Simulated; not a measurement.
Run report: AlInSb2, single-point calculation

System: AlInSb2 (P1, 4 atoms in the cell).
Method: DFT PBEsol, scalar-relativistic, plane waves, PAW, no spin polarisation.

The structure derives from a Materials Project entry. It belongs to a series of runs on one base structure; here: atom 2 moved 0.06 A. Figures and captions count atoms from 1; the log counts them from 0 in places.

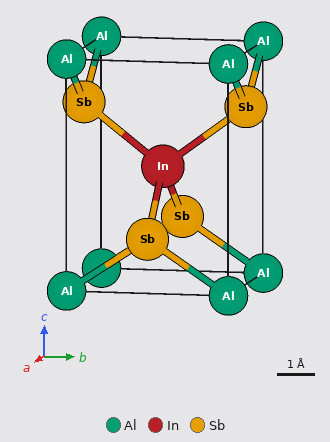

**Figure 1.** The structure as given in the input (ball-and-stick view of the cell of the calculation, seen slightly off an axis). Near neighbours in the crystal (not all of them lie inside the picture): Al has 4 Sb at 2.68 Å; In has 4 Sb at 2.77 to 2.84 Å; Sb has 2 Al at 2.68 Å and 2 In at 2.77 to 2.84 Å.

## Key numbers

- outcome: converged
- space group (tolerance 0.01 Å): P1 (1)
- electrons treated: 46
- free energy: −18866.4675 eV
- Fermi energy: 6.902 eV
- gap on the k-point mesh: 0.47 eV
- pressure: 0.02 GPa
- largest force (length of the vector): 0.378 eV/Å
- hardware: 1 thread of Intel Xeon @ 2.50GHz (Skylake/Cascade Lake), 192 GiB of memory available, shared host
- wall time: 36 s
- peak memory: 0.54 GiB

## Input file
```yaml
crystal:
  lattice:
    - [4.4775490543, 0.0, 0.0]
    - [0.0, 4.4775490543, 0.0]
    - [0.0, 0.0, 6.3307047615]
  atoms:
    - { symbol: Al, position: [-0.0018748867, 0.0027732617, 9.12199e-05] }
    - { symbol: In, position: [0.5056246602, 0.4916802148, 0.4997263404] }
    - { symbol: Sb, position: [-0.0018748867, 0.5027732617, 0.2335845619] }
    - { symbol: Sb, position: [0.4981251133, 0.0027732617, 0.7665978779] }
basis:
  ecutwfc: 420
kpoints:
  mp_grid: { grid: [6, 6, 4] }
hamiltonian:
  xc: pbesol
scf:
  occupations: { method: gaussian, width: 0.05 }
output:
  forces: true
  stress: true
  eigenvalues: true
```

Launched with:
```bash
dft run input.yaml --threads 1 --pin off --max-ram 2560MiB --backend cpu --events-out ev --progress --plain --runs-dir out
```

## Output
```
Engine: dft, x86_64-unknown-linux-gnu
Pseudopotentials: kind: paw
Pseudopotential: Al, paw, valence charge 3, recommended cutoff 420 eV (normal), Al.paw
Pseudopotential: In, paw, valence charge 13, recommended cutoff 420 eV (normal), In.paw
Pseudopotential: Sb, paw, valence charge 15, recommended cutoff 420 eV (normal), Sb.paw
Functional definition: PBEsol
  exchange = pbesol_x
  correlation = pbesol_c
Crystal: 4 atoms, lattice volume = 126.921 Å³
Basis set: ecut = 420 eV, 2477 PW (Γ), exchange–correlation on 60×60×90 points (8 copies of the dense FFT grid, shifted against one another)
Bands: 28, of which v1, the nominal top of the filled ones, is band 23 counted from 1 (22 counted from 0)
Symmetry: 1 space group operations
Space group: P1 (ITA 1), of the structure as read, at distance tolerance 5.0e-5 Å
k-points: 76 of 144 (time reversal used)
Non-local potential: Al, projectors of the file, l = 0: 2, l = 1: 2, l = 2: 1
Non-local potential: In, projectors of the file, l = 0: 2, l = 1: 2, l = 2: 2, l = 3: 2
Non-local potential: Sb, projectors of the file, l = 0: 2, l = 1: 2, l = 2: 2, l = 3: 2
PAW form: soft (Blöchl's): semilocal exchange-correlation on the pseudo side does not see the compensation charge
PAW frozen core: Al, regenerated for the run's functional, and the local potential with it (the file was generated under x = pbe(κ = 0.804, μ = 0.2195149727645171), c = pbe(β = 0.06672455060314922))
PAW frozen core: In, regenerated for the run's functional, and the local potential with it (the file was generated under x = pbe(κ = 0.804, μ = 0.2195149727645171), c = pbe(β = 0.06672455060314922))
PAW frozen core: Sb, regenerated for the run's functional, and the local potential with it (the file was generated under x = pbe(κ = 0.804, μ = 0.2195149727645171), c = pbe(β = 0.06672455060314922))
PAW one-centre angular grid: Al, 110 points (default); XC on 64 Gauss nodes
PAW one-centre angular grid: In, 590 points (default); XC on 64 Gauss nodes
PAW one-centre angular grid: Sb, 590 points (default); XC on 64 Gauss nodes
Initial density: superposition of atomic densities (neutral atoms: chi_scale 0, normalization atom), corrected by the library's trained network
Initial wavefunctions: pseudopotential atomic-orbital guess
Functional: x = pbesol(κ = 0.804, μ = 0.12345679012345678), c = pbesol(β = 0.046)
SCF iter   1: F=—  HF=-18866.475929 eV  |F-HF|=—  |Δ(HF+E_count)|=         —  Δρ=3.08e-3  dr2=1.94e-2  ethr=1.77e-3  ⟨swp⟩=7.4  Hψ=10168  notcnv=0
preconditioner: auto → Resta (q_TF=auto, 2.304 Å⁻¹)  ε∞=3.2  [insulator: Δε(μ)=0.472 eV  Ē_g=11.300 eV  σ=0.050 eV  W_gap=1.00  n_scr=28 (ndim 8)  ℏωp=16.8 eV  f_vac=0.056  D(μ)=0.00/eV (n_scr^D=0)  ε∞_Penn≈3.2]
SCF iter   2: F=—  HF=-18866.468356 eV  |F-HF|=—  |Δ(HF+E_count)|=   7.57e-3  Δρ=1.83e-3  dr2=6.17e-3  ethr=4.22e-5  ⟨swp⟩=2.2  Hψ=3431  notcnv=0
SCF iter   3: F=—  HF=-18866.467694 eV  |F-HF|=—  |Δ(HF+E_count)|=   6.62e-4  Δρ=7.73e-4  dr2=6.20e-4  ethr=1.34e-5  ⟨swp⟩=2.0  Hψ=3801  notcnv=0
SCF iter   4: F=—  HF=-18866.467451 eV  |F-HF|=—  |Δ(HF+E_count)|=   2.43e-4  Δρ=2.34e-4  dr2=1.06e-4  ethr=1.35e-6  ⟨swp⟩=2.0  Hψ=3801  notcnv=0
SCF iter   5: F=—  HF=-18866.467520 eV  |F-HF|=—  |Δ(HF+E_count)|=   6.85e-5  Δρ=9.41e-5  dr2=1.01e-5  ethr=2.31e-7  ⟨swp⟩=2.0  Hψ=3801  notcnv=0
SCF iter   6: F=—  HF=-18866.467483 eV  |F-HF|=—  |Δ(HF+E_count)|=   3.64e-5  Δρ=2.11e-5  dr2=8.18e-7  ethr=2.19e-8  ⟨swp⟩=2.0  Hψ=3805  notcnv=0  defer=4
SCF iter   7: F=-18866.467483 eV  HF=-18866.467483 eV  |F-HF|=5.35e-8  |Δ(HF+E_count)|=   3.00e-7  Δρ=4.33e-6  dr2=2.87e-8  ethr=2.17e-10  ⟨swp⟩=8.8  Hψ=11039  notcnv=0
SCF 1 converged in 7 iterations: F = -18866.467483 eV  dr2 = 2.87e-8
  greatest PAW one-centre occupation: 0.996 electrons in one spin orbital (limit 2), on the Sb atom at site 2 (counted from 0), in its partial waves of l = 2
SCF converged after 7 iterations
Free energy (F): -18866.467483 eV
Harris-Foulkes:  -18866.467483 eV  (|F-HF|=5.35e-8)
Internal energy: -18866.467483 eV  (E = F + TS)
E sigma→0 (E₀):  -18866.467483 eV
Fermi energy:    6.901934 eV
--- Per-component energies (eV) ---
  E_band       = -476.424296
  E_kinetic    = 681.246108
  E_local      = -5282.216251  (includes V_loc(G=0)·N_el)
  E_nonlocal   = 1109.046473
  E_hartree    = 2318.415632
  E_xc         = -526.604658
  E_vxc        = -320.855503  (∫ρ·V_xc dr)
  E_paw        = -13541.222012  (= ΣΔE_a)
  E_vpaw       = -1300.475515  (= ΣTr[D̂ρ^β])
  E_aug_tail   = 0.000019  (compensation charges beyond the density's cutoff)
  E_ewald      = -3626.051551
  E_core_change = 0.918756  (= ΣΔE_core)
  E_smearing   = -0.000000  (= −TS)
  E_closure    = 0.000000  (closes the sum)
  Σ components = -18866.467483   (vs F -18866.467483, Δ=0.00e0)
--- Forces (eV/Å), atoms counted from 1 ---
  atom   1  Al    -0.01868612     0.02769917    -0.00371298
  atom   2  In    -0.21316675     0.31204051     0.00796321
  atom   3  Sb     0.21853535    -0.01958015    -0.01613365
  atom   4  Sb     0.01331751    -0.32015942     0.01188343
  max |Σ_I F_I| component: 1.01e-7 eV/Å
--- Stress (GPa, compression-positive) ---
        0.052082       0.021549      -0.331266
        0.021549       0.032786      -0.484768
       -0.331266      -0.484768      -0.026461
  P = ⅓ Tr σ = 0.0195 GPa (0.195 kbar)
--- Band table (eV; the first three rows and the last of 76) ---
  k-point 0: bands = ["-21.7129", "-21.7103", "-21.7048", "-21.6993", "-21.6945", "-21.6917", "-21.6839", "-21.6809", "-21.6797", "-21.6757", "-7.8189", "-7.7528", "-7.7491", "-7.6976", "-7.6858", "-4.0727", "-2.1241", "0.9242", "4.3586", "4.3601", "6.4370", "6.6484", "6.6679", "7.1358", "7.9297", "7.9712", "9.6131", "9.6560"]
  k-point 1: bands = ["-21.7128", "-21.7102", "-21.7047", "-21.6994", "-21.6946", "-21.6917", "-21.6839", "-21.6808", "-21.6797", "-21.6758", "-7.8197", "-7.7530", "-7.7493", "-7.6969", "-7.6858", "-3.8848", "-2.5936", "1.6384", "4.5564", "4.5581", "4.9403", "6.1096", "6.1165", "7.7493", "8.2658", "8.8840", "9.2259", "10.4540"]
  k-point 2: bands = ["-21.7128", "-21.7101", "-21.7046", "-21.6994", "-21.6947", "-21.6918", "-21.6839", "-21.6807", "-21.6797", "-21.6759", "-7.8205", "-7.7532", "-7.7496", "-7.6963", "-7.6858", "-3.3776", "-3.3184", "2.8631", "3.4699", "4.9493", "4.9527", "5.4620", "5.4731", "8.0205", "8.2777", "9.2764", "9.5844", "11.9244"]
  k-point 75: bands = ["-21.7130", "-21.7097", "-21.7012", "-21.6967", "-21.6961", "-21.6921", "-21.6821", "-21.6813", "-21.6774", "-21.6769", "-7.8034", "-7.8029", "-7.7211", "-7.7061", "-7.6855", "-2.0978", "-2.0939", "1.0594", "1.1537", "3.5726", "3.7628", "3.9061", "3.9199", "10.3842", "10.5482", "10.5583", "10.7246", "10.9499"]
```

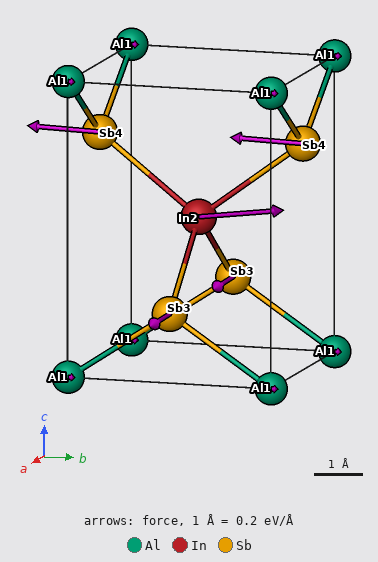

**Figure 2.** Forces on the atoms as pink arrows (ball-and-stick view of the cell of the calculation, seen slightly off an axis; atoms are numbered from 1 in the order of the input). The largest act on In2 (0.38 eV/Å); Sb4 (0.32 eV/Å); Sb3 (0.22 eV/Å). The geometry is not a stationary point of this energy.

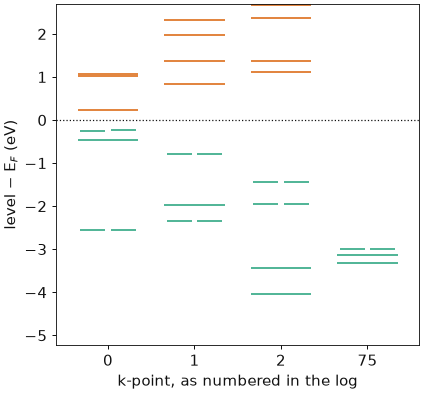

**Figure 3.** Kohn–Sham levels near the Fermi level (dotted) at the few k-points that the log prints; levels within 0.02 eV of each other stand side by side. Among these points the highest filled and lowest empty levels are 0.47 eV apart, which is the gap on the mesh.
